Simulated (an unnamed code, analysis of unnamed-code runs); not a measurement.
**V_S (site 1) (+1) in a 104-atom cell of Li9S3N (Pm-3m)**

Aim: the structure, spin and electronic states of V_S (site 1) in Li9S3N (Pm-3m) with charge +1. The model is a cell of 104 host atoms with 1 S taken out.

Calculated with the unnamed code; plane-wave PAW DFT, PBEsol; relaxation and single points of a defect supercell at fixed charge in a uniform background.

## 1. Starting point

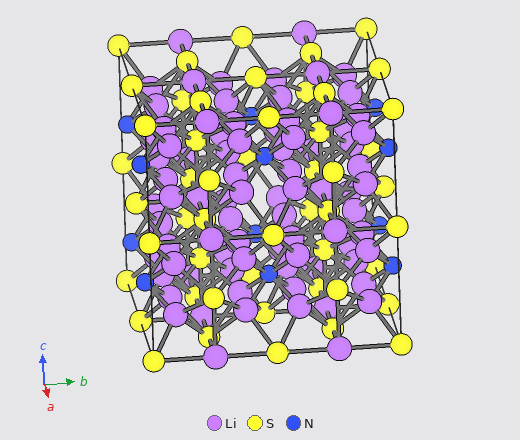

Start, viewed slightly off an axis; lithium purple, sulfur yellow, nitrogen blue. Some periodic images of atoms are drawn too.

The cell holds 103 atoms: 72 Li, 23 S and 8 N. Cell: a = 10.909 Å, b = 10.909 Å, c = 10.909 Å, α = 90.0°, β = 90.0°, γ = 90.0°. It derives from Li9S3N (space group Pm-3m). Nearest the centre at fractional (0.250, 0.500, 0.250): Li3 at 2.48 Å, Li27 at 2.48 Å, Li8 at 2.48 Å, Li4 at 2.48 Å, Li28 at 2.48 Å, Li31 at 2.48 Å, Li6 at 2.48 Å, Li35 at 2.48 Å. The cell carries charge +1.

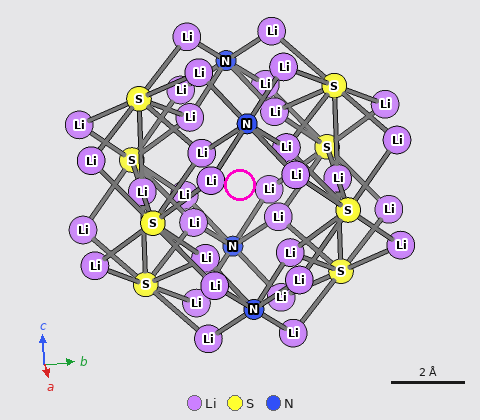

The atoms within 5 Å of the centre. A ring marks the centre wherever it is empty.

Screening for the image-charge correction: ε∞ = 4.54, ε0 = 11.18, from a response run on this crystal (DFPT, PBEsol) at that run's own cell.

The cell's shortest repeat is 10.9 Å.

The total moment is held at 1 μB.

## 2. Geometry, PBEsol

Each atom starts 0.08 Å or so off its site in a random direction: a symmetric start keeps its symmetry, and would miss off-centre moves and Jahn–Teller distortions. Forces are taken at the zone centre alone. The cell holds 1 electron fewer than the neutral one, with a uniform background that keeps it neutral on the whole. The electron count is odd, so at least one spin is unpaired; this run locks the moment at 1 μB.

Input file qp1_M1.relax_smeared/input.yaml:

```yaml
crystal:
  lattice:
    - [5.45472802, 0.0, 0.0]
    - [0.0, 5.45472802, 0.0]
    - [0.0, 0.0, 5.45472802]
  atoms:
    - { symbol: Li, position: [0.78303726, 0.21696274, 0.78303726] }
    - { symbol: Li, position: [0.21696274, 0.21696274, 0.21696274] }
    - { symbol: Li, position: [0.78303726, 0.78303726, 0.78303726] }
    - { symbol: Li, position: [0.21696274, 0.78303726, 0.21696274] }
    - { symbol: Li, position: [0.78303726, 0.21696274, 0.21696274] }
    - { symbol: Li, position: [0.78303726, 0.78303726, 0.21696274] }
    - { symbol: Li, position: [0.5, 0.5, 0.5] }
    - { symbol: Li, position: [0.21696274, 0.78303726, 0.78303726] }
    - { symbol: Li, position: [0.21696274, 0.21696274, 0.78303726] }
    - { symbol: S, position: [0.5, 0.5, 0.0] }
    - { symbol: S, position: [0.0, 0.5, 0.5] }
    - { symbol: S, position: [0.5, 0.0, 0.5] }
    - { symbol: "N", position: [0.0, 0.0, 0.0] }
  supercell: [2, 2, 2]
  defects: [{ vacancy: 37 }]
total_charge: 1
basis:
  ecutwfc: 420
  xc_grid: 2
hamiltonian:
  xc: pbesol
kpoints:
  mp_grid: { grid: [1, 1, 1] }
magnetization:
  spin_polarized: true
  initial_magnetization: 1
  spin_locking: { lock_magnetization: hard }
scf:
  occupations: { method: fermi_dirac, width: 0.01 }
  max_iter: 80
output:
  forces: true
  charged_corrections: { epsilon: 4.54, static_epsilon: 11.18 }
relax:
  f_tol: 0.01
  max_steps: 80
  random_displacement: { amplitude: 0.08, seed: 7 }
checkpoint:
  write: "../qp1_M1.relax_smeared.run"
  compress: false
  write_wavefunctions: true
  write_every: 100000
```

Started as:

```sh
$ dft run input.yaml --threads 4 --pin off --max-ram 7536MiB --backend cpu --events-out ev --progress --plain --runs-dir out
```

Numbers of over 12 decimals in the logs are rounded to 6 here.

Output:

```text
[... repeated set-up lines and file paths are left out, and long positions are rounded to six places ...]
Engine: dft, x86_64-unknown-linux-gnu
Pseudopotentials: kind: paw
Pseudopotential: Li, paw, valence charge 3, recommended cutoff 420 eV (normal), Li.paw
Pseudopotential: S, paw, valence charge 6, recommended cutoff 420 eV (normal), S.paw
Pseudopotential: N, paw, valence charge 5, recommended cutoff 420 eV (normal), N.paw
Functional definition: PBEsol
  exchange = pbesol_x
  correlation = pbesol_c
Crystal: 103 atoms, lattice volume = 1298.402 Å³
Basis set: ecut = 420 eV, 25413 PW (Γ), exchange–correlation on 150×150×150 points (8 copies of the dense FFT grid, shifted against one another)
Bands: 300, of which v1, the nominal top of the filled ones, is band 197 counted from 1 (196 counted from 0)
Symmetry: 1 space group operations
k-points: 1
Non-local potential: Li, projectors of the file, l = 0: 3, l = 1: 2, l = 2: 1
Non-local potential: S, projectors of the file, l = 0: 2, l = 1: 2, l = 2: 2
Non-local potential: N, projectors of the file, l = 0: 2, l = 1: 2, l = 2: 1
PAW form: soft (Blöchl's): semilocal exchange-correlation on the pseudo side does not see the compensation charge
PAW frozen core: S, regenerated for the run's functional, and the local potential with it (the file was generated under x = pbe(κ = 0.804, μ = 0.219515), c = pbe(β = 0.066725))
PAW frozen core: N, regenerated for the run's functional, and the local potential with it (the file was generated under x = pbe(κ = 0.804, μ = 0.219515), c = pbe(β = 0.066725))
PAW one-centre angular grid: Li, 110 points (default); XC on 64 Gauss nodes
PAW one-centre angular grid: S, 110 points (default); XC on 64 Gauss nodes
PAW one-centre angular grid: N, 110 points (default); XC on 64 Gauss nodes
Initial density: superposition of atomic densities (chi_scale 0.1, normalization cell, long waves kept (reshape's long-wave potential 0.23 eV rms))
Starting moments: Σ|m| = 1 μB on 103 of 103 sites
Initial wavefunctions: pseudopotential atomic-orbital guess
Functional: x = pbesol(κ = 0.804, μ = 0.123457), c = pbesol(β = 0.046)
SCF iter   1: F=—  HF=-38120.464947 eV  |F-HF|=—  |Δ(HF+E_count)|=         —  Δρ=2.21e-2 (↑2.09e-2 ↓2.21e-2)  dr2=5.28e1  dr2_m=3.59e-2  M=1.000 μB ∫|m|=1.005 μB  β_m=0.30  ethr=3.10e-3  ⟨swp⟩=6.0  Hψ=2614  notcnv=0  defer=162
preconditioner: auto → Resta (q_TF=auto, 2.236 Å⁻¹)  ε∞=3.4  [insulator: Δε(μ)=1.036 eV  Ē_g=10.530 eV  σ=0.010 eV  W_gap=1.00  n_scr=250 (ndim 8)  ℏωp=16.3 eV  f_vac=0.000  D(μ)=0.00/eV (n_scr^D=0)  ε∞_Penn≈3.4]
spin=Collinear: Resta preconditioning applied to the charge; magnetization (m = ρ↑ − ρ↓) channel mixes plain (no charge-response kernel on spin).
SCF iter   2: F=—  HF=-38109.952673 eV  |F-HF|=—  |Δ(HF+E_count)|=    1.05e1  Δρ=1.31e-2 (↑1.21e-2 ↓1.31e-2)  dr2=1.56e1  dr2_m=1.97e-2  M=1.000 μB ∫|m|=1.011 μB  β_m=0.43  ethr=3.10e-3  ⟨swp⟩=2.0  Hψ=952  notcnv=0  defer=194
SCF iter   3: F=—  HF=-38106.094895 eV  |F-HF|=—  |Δ(HF+E_count)|=    3.86e0  Δρ=6.77e-3 (↑6.42e-3 ↓6.77e-3)  dr2=3.22e0  dr2_m=4.16e-3  M=1.000 μB ∫|m|=1.026 μB  β_m=0.62  ethr=3.10e-3  ⟨swp⟩=2.0  Hψ=484  notcnv=0  defer=194
SCF iter   4: F=—  HF=-38105.221539 eV  |F-HF|=—  |Δ(HF+E_count)|=   8.73e-1  Δρ=1.09e-3 (↑1.09e-3 ↓1.09e-3)  dr2=7.84e-2  dr2_m=8.14e-5  M=1.000 μB ∫|m|=1.052 μB  β_m=0.72  ethr=8.19e-4  ⟨swp⟩=2.0  Hψ=749  notcnv=0  defer=197
SCF iter   5: F=—  HF=-38105.238879 eV  |F-HF|=—  |Δ(HF+E_count)|=   1.73e-2  Δρ=6.53e-4 (↑6.35e-4 ↓6.53e-4)  dr2=2.48e-2  dr2_m=1.08e-5  M=1.000 μB ∫|m|=1.055 μB  β_m=0.69  ethr=1.99e-5  ⟨swp⟩=2.0  Hψ=612  notcnv=0  defer=197
SCF iter   6: F=—  HF=-38105.238450 eV  |F-HF|=—  |Δ(HF+E_count)|=   4.30e-4  Δρ=3.14e-4 (↑3.06e-4 ↓3.14e-4)  dr2=5.94e-3  dr2_m=2.73e-6  M=1.000 μB ∫|m|=1.055 μB  β_m=0.65  ethr=6.31e-6  ⟨swp⟩=2.0  Hψ=612  notcnv=0  defer=197
SCF iter   7: F=—  HF=-38105.238411 eV  |F-HF|=—  |Δ(HF+E_count)|=   3.86e-5  Δρ=5.62e-5 (↑5.62e-5 ↓5.61e-5)  dr2=2.08e-4  dr2_m=1.28e-7  M=1.000 μB ∫|m|=1.055 μB  β_m=0.81  ethr=1.51e-6  ⟨swp⟩=2.0  Hψ=603  notcnv=0  defer=197
SCF iter   8: F=—  HF=-38105.237566 eV  |F-HF|=—  |Δ(HF+E_count)|=   8.46e-4  Δρ=3.07e-5 (↑2.96e-5 ↓3.07e-5)  dr2=6.32e-5  dr2_m=2.24e-8  M=1.000 μB ∫|m|=1.055 μB  β_m=0.70  ethr=5.30e-8  ⟨swp⟩=2.0  Hψ=803  notcnv=0  defer=197
SCF iter   9: F=—  HF=-38105.237561 eV  |F-HF|=—  |Δ(HF+E_count)|=   4.76e-6  Δρ=1.02e-5 (↑1.01e-5 ↓1.02e-5)  dr2=7.73e-6  dr2_m=5.47e-9  M=1.000 μB ∫|m|=1.055 μB  β_m=0.66  ethr=1.61e-8  ⟨swp⟩=2.0  Hψ=606  notcnv=0  defer=197
SCF iter  10: F=-38105.237560 eV  HF=-38105.237560 eV  |F-HF|=1.06e-8  |Δ(HF+E_count)|=   6.63e-7  Δρ=2.08e-6 (↑2.08e-6 ↓2.08e-6)  dr2=3.17e-7  dr2_m=1.32e-9  M=1.000 μB ∫|m|=1.055 μB  ethr=6.36e-10  ⟨swp⟩=3.0  Hψ=1204  notcnv=0
SCF 1 converged in 10 iterations: F = -38105.237560 eV  dr2 = 3.17e-7
  greatest PAW one-centre occupation: 1.000 electrons in one spin orbital (limit 2), on the Li atom at site 92 (counted from 0), in its partial waves of l = 0
relax step   1: F+E_penalty+E_count = -38105.23756008 eV  Δ(F+E_penalty+E_count) = +0.000e0 eV  max|allowed force component| = 9.144e-1 eV/Å  Δτ_max = 0.0000 Å  (10 SCF iters, dr2 threshold 2.50e-6 eV, accepted)
[... the SCF cycles and remarks between the steps are left out from here to the last step ...]
relax step   2: F+E_penalty+E_count = -38106.55515918 eV  Δ(F+E_penalty+E_count) = -1.318e0 eV  max|allowed force component| = 5.612e-1 eV/Å  Δτ_max = 0.1961 Å  (6 SCF iters, dr2 threshold 5.23e-5 eV, accepted)
relax step   3: F+E_penalty+E_count = -38107.01630762 eV  Δ(F+E_penalty+E_count) = -4.611e-1 eV  max|allowed force component| = 3.029e-2 eV/Å  Δτ_max = 0.0876 Å  (6 SCF iters, dr2 threshold 1.97e-5 eV, accepted)
SCF iter   1: F=—  HF=-38107.019829 eV  |F-HF|=—  |Δ(HF+E_count)|=         —  Δρ=2.73e-4 (↑2.39e-4 ↓2.73e-4)  dr2=2.74e-3  dr2_m=5.78e-6  M=1.000 μB ∫|m|=1.054 μB  β_m=0.30  ethr=1.80e-5  ⟨swp⟩=5.5  Hψ=1468  notcnv=0  defer=197
SCF iter   2: F=—  HF=-38107.019756 eV  |F-HF|=—  |Δ(HF+E_count)|=   7.30e-5  Δρ=1.95e-4 (↑1.69e-4 ↓1.95e-4)  dr2=1.30e-3  dr2_m=3.11e-6  M=1.000 μB ∫|m|=1.054 μB  β_m=0.63  ethr=6.98e-7  ⟨swp⟩=1.0  Hψ=690  notcnv=0  defer=197
SCF iter   3: F=—  HF=-38107.019761 eV  |F-HF|=—  |Δ(HF+E_count)|=   5.18e-6  Δρ=5.08e-5 (↑4.91e-5 ↓5.08e-5)  dr2=1.54e-4  dr2_m=6.58e-8  M=1.000 μB ∫|m|=1.054 μB  β_m=0.56  ethr=3.30e-7  ⟨swp⟩=2.0  Hψ=600  notcnv=0  defer=197
SCF iter   4: F=—  HF=-38107.019737 eV  |F-HF|=—  |Δ(HF+E_count)|=   2.37e-5  Δρ=1.29e-5 (↑1.26e-5 ↓1.29e-5)  dr2=1.01e-5  dr2_m=8.39e-9  M=1.000 μB ∫|m|=1.054 μB  β_m=0.64  ethr=3.91e-8  ⟨swp⟩=2.0  Hψ=604  notcnv=0  defer=197
SCF iter   5: F=—  HF=-38107.018814 eV  |F-HF|=—  |Δ(HF+E_count)|=   9.23e-4  Δρ=3.43e-6 (↑3.32e-6 ↓3.43e-6)  dr2=5.18e-7  dr2_m=6.60e-10  M=1.000 μB ∫|m|=1.054 μB  β_m=0.79  ethr=2.57e-9  ⟨swp⟩=2.0  Hψ=604  notcnv=0  defer=197
SCF iter   6: F=—  HF=-38107.018814 eV  |F-HF|=—  |Δ(HF+E_count)|=   3.19e-7  Δρ=1.50e-6 (↑1.46e-6 ↓1.50e-6)  dr2=1.27e-7  dr2_m=1.02e-10  M=1.000 μB ∫|m|=1.054 μB  β_m=0.75  ethr=2.54e-11  ⟨swp⟩=3.0  Hψ=1392  notcnv=0
SCF iter   7: F=-38107.018814 eV  HF=-38107.018814 eV  |F-HF|=3.00e-8  |Δ(HF+E_count)|=   7.38e-9  Δρ=8.43e-7 (↑8.16e-7 ↓8.43e-7)  dr2=4.17e-8  dr2_m=3.45e-11  M=1.000 μB ∫|m|=1.054 μB  ethr=2.54e-11  ⟨swp⟩=3.0  Hψ=1204  notcnv=0
SCF 4 converged in 7 iterations: F = -38107.018814 eV  dr2 = 4.17e-8
relax step   4: F+E_penalty+E_count = -38107.01881447 eV  Δ(F+E_penalty+E_count) = -2.507e-3 eV  max|allowed force component| = 1.660e-3 eV/Å  Δτ_max = 0.0141 Å  (7 SCF iters, accepted)
NSCF: frozen V_eff on 1 k-points
the band table was solved once a step of the walk had ended and its energy, with any forces and stress, was formed, with the checks that follow a solve (2594 applications of the Hamiltonian). They found nothing against the state; [...]
SCF converged after 7 iterations
Stability checked in part: among states of this total moment the steps that led to this state did not find it unstable. No probe was made; neither looks for a lower state of another moment (fixed_total_moment; see scf.lower_state_search)
Magnetization: 1.0000 μB (197.0000 up, 196.0000 down)
Absolute magnetization: 1.0541 μB (∫|ρ↑−ρ↓|, with the PAW one-centre terms)
Spin contamination: 0.0039 ħ² per cell (⟨S²⟩ above its minimum at these occupations)
Per-site moments (μB) at R_I (Å): [(4.0510658612568044e-5, 0.837833), (4.07334731236957e-5, 0.837826), (0.00780127, 0.830592), [... 100 left out ...]
Free energy (F): -38107.018814 eV
Harris-Foulkes:  -38107.018814 eV  (|F-HF|=3.00e-8)
Internal energy: -38107.018814 eV  (E = F + TS)
E sigma→0 (E₀):  -38107.018814 eV
Fermi energy:    4.731119 (↑ 5.148773, ↓ 4.345589) eV
--- Per-component energies (eV) ---
  E_band       = -5985.532771
  E_kinetic    = 5137.875194
  E_local      = -13082.522976  (includes V_loc(G=0)·N_el)
  E_nonlocal   = -1364.655490
  E_hartree    = 4049.523592
  E_xc         = -3495.138108
  E_vxc        = -3668.207279  (∫ρ·V_xc dr)
  E_paw        = -15826.333789  (= ΣΔE_a)
  E_vpaw       = -1107.068468  (= ΣTr[D̂ρ^β])
  E_aug_tail   = 0.002201  (compensation charges beyond the density's cutoff)
  E_ewald      = -13527.419063
  E_core_change = 1.649625  (= ΣΔE_core)
  E_smearing   = -0.000000  (= −TS)
  E_closure    = -0.000000  (closes the sum)
  E_deformation_potential = 13.865242  (in the stress; not in F)
  Σ components = -38107.018814   (vs F -38107.018814, Δ=0.00e0)
--- Forces (eV/Å), atoms counted from 1 ---
  atom   1  Li     0.00017475     0.00013251     0.00047418
  atom   2  Li    -0.00021525    -0.00083752    -0.00009415
  atom   3  Li     0.00014001     0.00024238     0.00041523
  atom   4  Li    -0.00015876     0.00074733    -0.00027740
  [... 1 atom left out ...]
  atom   6  Li     0.00114682    -0.00008257    -0.00030505
  atom   7  Li     0.00030604     0.00035124     0.00014275
  atom   8  Li    -0.00067762    -0.00044374    -0.00021598
  [... 18 atoms left out ...]
  atom  27  Li    -0.00062685    -0.00043697     0.00029390
  atom  28  Li    -0.00050554     0.00016170    -0.00070337
  [... 2 atoms left out ...]
  atom  31  Li    -0.00030618    -0.00027912     0.00000134
  [... 1 atom left out ...]
  atom  33  Li     0.00023533    -0.00005955    -0.00010481
  [... 1 atom left out ...]
  atom  35  Li     0.00023036    -0.00049372    -0.00036808
  [... 68 atoms left out ...]
  max |Σ_I F_I| component: 1.12e-6 eV/Å
--- Charged-cell corrections in eV (Makov–Payne, q = +1.000 e, ε = 11.180) ---
  F (periodic)     = -38107.018814  (uncorrected; the corrections below are reported, never added to it)
  E_corr1          = +0.167487  (monopole, q²α_M/2εL)
  F Makov-Payne    = -38106.851327  (F + E_corr1; no measured alignment; for a localised charge, not one spread in a band: unchecked)
  no potential alignment in this run, which stands beside a crystal: run the host's input off dft write-host-input, and read the two finished runs by dft place-levels (neither reads a slab, a wire or a sheet, whose cell leaves a vacuum)
--- Band table (eV) ---
  k-point 0 ↑: bands = ["-41.6981", "-41.6981", "-41.6980", "-41.6979", [... 292 left out ...] "11.0537", "11.2130", "11.2262", "11.2407"]
  k-point 0 ↓: bands = ["-41.6967", "-41.6967", "-41.6966", "-41.6965", [... 292 left out ...] "11.1660", "11.2160", "11.2297", "11.2492"]
--- Relaxed structure (4 steps of the walk, 4 accepted, 0 SCFs on fresh bases) ---
  F+E_penalty+E_count = -38107.01881447 eV   max|allowed force component| = 1.660e-3 eV/Å
  atoms:
    - { symbol: Li, position: [0.393308, 0.107300, 0.392789] }
    - { symbol: Li, position: [0.107646, 0.107370, 0.106936] }
    - { symbol: Li, position: [0.397737, 0.384848, 0.397207] }
    - { symbol: Li, position: [0.103222, 0.384711, 0.102487] }
    [... 1 atom left out ...]
    - { symbol: Li, position: [0.397635, 0.384863, 0.102535] }
    - { symbol: Li, position: [0.250498, 0.232260, 0.249896] }
    - { symbol: Li, position: [0.103338, 0.384893, 0.397173] }
    [... 18 atoms left out ...]
    - { symbol: Li, position: [0.397958, 0.614661, 0.397123] }
    - { symbol: Li, position: [0.103190, 0.614505, 0.102675] }
    [... 2 atoms left out ...]
    - { symbol: Li, position: [0.397950, 0.614660, 0.102638] }
    [... 1 atom left out ...]
    - { symbol: Li, position: [0.250443, 0.767086, 0.249865] }
    [... 1 atom left out ...]
    - { symbol: Li, position: [0.103137, 0.614682, 0.397201] }
    [... 68 atoms left out ...]
```

The job ended after 33 s (4 threads of Intel Xeon 6975P-C (Granite Rapids), shared host; peak memory 2.5 GiB).

The steps of the relaxation:

```
step  energy less that of the first step (eV)  largest force component (eV/Å)
   1                                   0.0000                          0.9144
   2                                  -1.3176                          0.5612
   3                                  -1.7787                          0.0303
   4                                  -1.7813                          0.0017
```

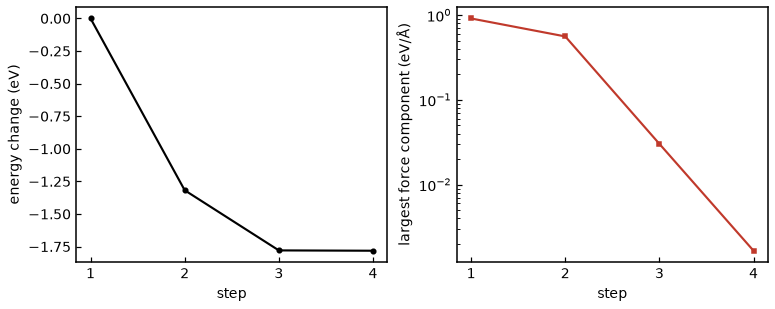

Energy and largest force along the relaxation.

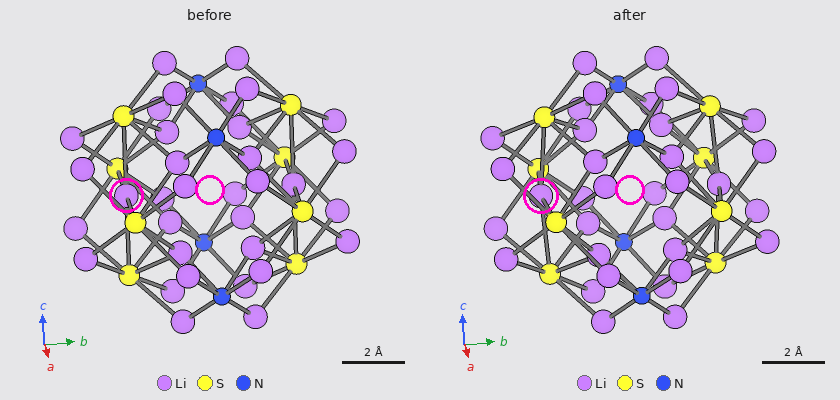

Before and after: the atoms that start within 5 Å of the centre. Li7, which moves most, is ringed if it is among them. A ring with no atom in it marks the empty centre.

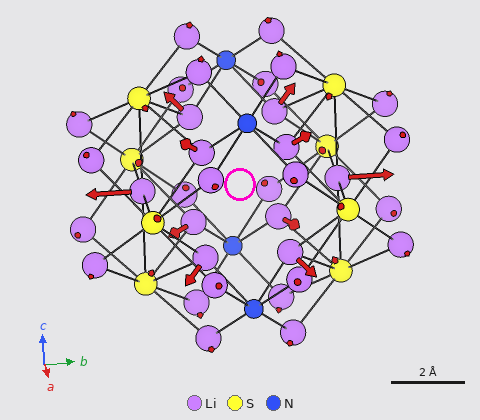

Displacements in the relaxation from the typed sites near the centre, exaggerated, the mean shift taken out; the longest in the cell stands for 0.19 Å. A ring marks the centre wherever it is empty.

The atoms that moved most (Å, from the sites as typed, ahead of the random displacement, the mean shift of all atoms taken out):

```
atom      dx      dy      dz  length
 Li7   0.000  -0.190   0.000   0.190
Li33  -0.001   0.190   0.000   0.190
Li35  -0.064   0.071   0.063   0.115
 Li4  -0.063  -0.071  -0.064   0.114
Li27   0.065   0.071   0.062   0.114
Li31   0.065   0.071  -0.062   0.114
 Li3   0.062  -0.069   0.063   0.113
Li28  -0.063   0.069  -0.062   0.112
```

The largest force component ends at 0.0017 eV/Å, within the tolerance of 0.01 eV/Å. The energy fell by 1.78 eV, counted from the randomly displaced start.

Neighbours of the ideal centre at the end:

```
atom  distance (Å)
Li28         2.590
Li35         2.591
 Li8         2.591
 Li4         2.595
Li27         2.597
Li31         2.599
 Li3         2.599
 Li6         2.600
```

(Part 1 of 2 ends here.)

[Logs are printed without paths, hosts, clocks, repeated set-up lines and the standing remarks that a program may print on its own settings, such as how far it seeks lower states.]

[Hosts, paths, dates, database ids (printed as entryN), source tags and the programs' standing remarks are cut or masked in the printed files.]

[A defect's name tells the site on which it was built; relaxed atoms can leave that site.]

[For some hosts the program warned that the k-mesh of the response run may be too coarse for force constants and the static dielectric constant; such warnings are not shown here.]
